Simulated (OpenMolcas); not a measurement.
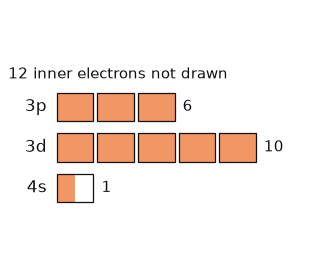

*The outer shells of the leading configuration of the lowest level: a box for each of the 2l + 1 orbitals, shaded by the share of the shell that is filled, with the electron count at the right.*

## As⁴⁺: multiconfigurational calculation

- system: As⁴⁺.
- method: state-averaged SS-CASPT2, IPEA shift 0.25, real shift 0.2 hartree, closed shells 3d correlated, active space 1 electron in the shells 4s 4p, basis ANO-RCC-VTZP, DKH2 scalar Hamiltonian, spin-orbit coupling by RASSI with atomic mean-field integrals (OpenMolcas)

**The input**
```
&GATEWAY
Coord
1

As 0.0 0.0 0.0
Basis=ANO-RCC-VTZP
Group=XYZ
NoMove
AngMom=0.0 0.0 0.0
AMFI
&SEWARD
&RASSCF
FileOrb=start.orb
Symmetry=1
Spin=2
nActEl=1 0 0
Inactive=8 6
Ras2=1 3
CIRoot=1 1 1
SDav=1
CIMx=300
Iter=120 100
PrWF=0.3
OrbListing=Nothing
MaxOrb=0
Atom
>>> COPY $Project.JobIph JOB001
&RASSCF
FileOrb=start.orb
Symmetry=2
Spin=2
nActEl=1 0 0
Inactive=8 6
Ras2=1 3
CIRoot=3 3 1
SDav=3
CIMx=300
Iter=120 100
PrWF=0.3
OrbListing=Nothing
MaxOrb=0
Atom
>>> COPY $Project.JobIph JOB002
&RASSI
NrOfJobIphs=2 1 3
1
1 2 3
IphNames
JOB001
JOB002
EJob
SpinOrbit
DIPRint=1.0
SOCoupling=1000.0
Subsets=2
MEES
Property=10
'ANGMOM' 1 'ANGMOM' 2 'ANGMOM' 3 'MLTPL  1' 1 'MLTPL  1' 2 'MLTPL  1' 3
'AMFI' 1 'AMFI' 2 'AMFI' 3 'MLTPL  2' 6
SOProperty=3
'ANGMOM' 1 'ANGMOM' 2 'ANGMOM' 3
>>> COPY JOB001 $Project.JobIph
&CASPT2
Multistate=1 1
Frozen=3 6
IPEA=0.25
Shift=0.2
MaxIter=60
WThr=0.0 0.3 0.05
PrWF=0.5
NoMix
>>> COPY JOB002 $Project.JobIph
&CASPT2
Multistate=3 1 2 3
Frozen=3 6
IPEA=0.25
Shift=0.2
MaxIter=60
WThr=0.0 0.3 0.05
PrWF=0.5
NoMix
```

The file start.orb holds starting orbitals from an earlier step. A driver script formed the levels outside the program, from RASSI's spin-orbit matrix and the CASPT2 energies (for multi-state variants, the effective Hamiltonian), averaged over the components of each term or state. The log and the time are those of the CASPT2 step.

Hardware: 1 CPU thread, shared host.

**Output (extracts)**
```
--- CASPT2 ---
Orbital specifications:
      -----------------------

      Symmetry species                           1   2
                                                ag  au
      Frozen orbitals                            3   6
      Inactive orbitals                          5   0
      Active orbitals                            1   3
      Secondary orbitals                        12  13
      Deleted orbitals                           0   0
      Number of basis functions                 21  22
Type of calculation                        SS-CASPT2
      Fock operator                              state-specific
      IPEA shift                                 0.25
      Real shift                                 0.20
      Imaginary shift                            0.00
      The input orbitals will be transformed to quasi-canonical
Reference energy:       -2255.1696230832
      E2 (Non-variational):      -0.0311808220
      Shift correction:          -0.0009618006
      E2 (Variational):          -0.0321426225
      Total energy:           -2255.2017657057
      Residual norm:              0.0000005915
      Reference weight:           0.99521
      Contributions to the CASPT2 correlation energy
      Active & Virtual Only:         -0.0000000000
      One Inactive Excited:          -0.0063784570
      Two Inactive Excited:          -0.0248023649
::    CASPT2 Root  1     Total energy:  -2255.20176571
--- CASPT2 ---
Orbital specifications:
      -----------------------

      Symmetry species                           1   2
                                                ag  au
      Frozen orbitals                            3   6
      Inactive orbitals                          5   0
      Active orbitals                            1   3
      Secondary orbitals                        12  13
      Deleted orbitals                           0   0
      Number of basis functions                 21  22
Type of calculation                        MS-CASPT2
      Fock operator                              state-specific
      IPEA shift                                 0.25
      Real shift                                 0.20
      Imaginary shift                            0.00
      The input orbitals will be transformed to quasi-canonical
Reference energy:       -2254.7237702904
      E2 (Non-variational):      -0.0287382329
      Shift correction:          -0.0008963589
      E2 (Variational):          -0.0296345918
      Total energy:           -2254.7534048823
      Residual norm:              0.0000000228
      Reference weight:           0.99554
      Contributions to the CASPT2 correlation energy
      Active & Virtual Only:          0.0000000000
      One Inactive Excited:          -0.0047155261
      Two Inactive Excited:          -0.0240227069
Reference energy:       -2254.7237702904
      E2 (Non-variational):      -0.0287382329
      Shift correction:          -0.0008963589
      E2 (Variational):          -0.0296345918
      Total energy:           -2254.7534048823
      Residual norm:              0.0000000228
      Reference weight:           0.99554
      Contributions to the CASPT2 correlation energy
      Active & Virtual Only:          0.0000000000
      One Inactive Excited:          -0.0047155261
      Two Inactive Excited:          -0.0240227069
::    CASPT2 Root  1     Total energy:  -2254.75340488
::    CASPT2 Root  2     Total energy:  -2254.75340488
::    CASPT2 Root  3     Total energy:  -2254.75340488
::    MS-CASPT2 Root  1     Total energy:  -2254.75340488
::    MS-CASPT2 Root  2     Total energy:  -2254.75340488
::    MS-CASPT2 Root  3     Total energy:  -2254.75340488
```

**Spin-orbit levels, grouped by J and assigned**

```csv
Configuration,Level,E (eV),LS purity (%),Landé g
4s,²S₁/₂,0,100,2.002
4p,²P°₁/₂,11.91,100,0.666
4p,²P°₃/₂,12.34,100,1.334
```

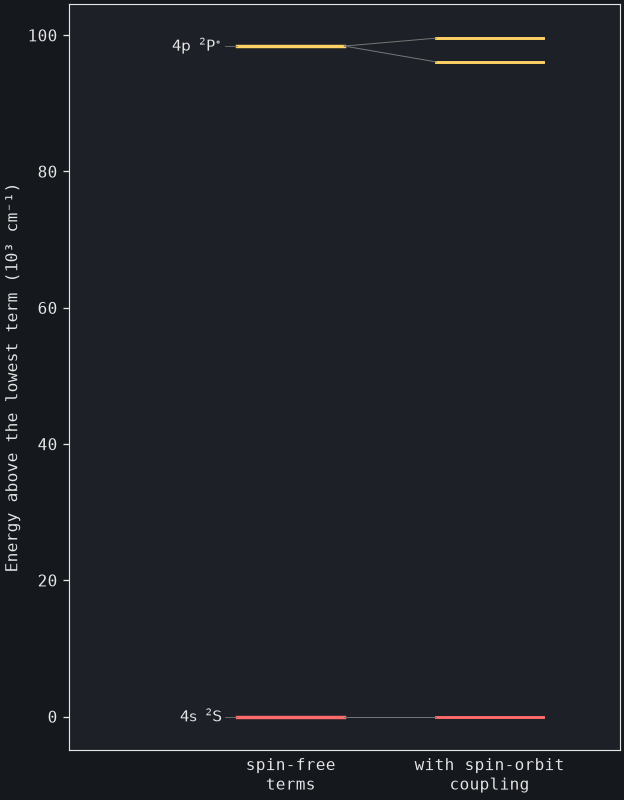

*Terms of As⁴⁺ without and with spin-orbit coupling; the J values are left off.*

4s ²S (at 0) gives the one level J = 1/2; 4p ²P° (at 98,400 cm⁻¹) splits over 3,490 cm⁻¹ into J = 1/2, 3/2 from the bottom up (normal). The ground level lies 0 below the lowest term.

**Key numbers**

```tsv
quantity	value
outcome	converged
lowest level	4s ²S₁/₂
first excited level	4p ²P°₁/₂, 96,079 cm⁻¹
energy of the lowest spin-free term	−2255.20177 hartree
energy of the lowest spin-orbit level	−2255.20177 hartree
CASPT2 correlation energy	−0.0321 hartree
largest spread among components of a term	0.0 cm⁻¹
lowest reference weight	0.995
wall time	0.58 s
```

**Remarks**

The run is of multi-state type; this report uses its single-state energies.
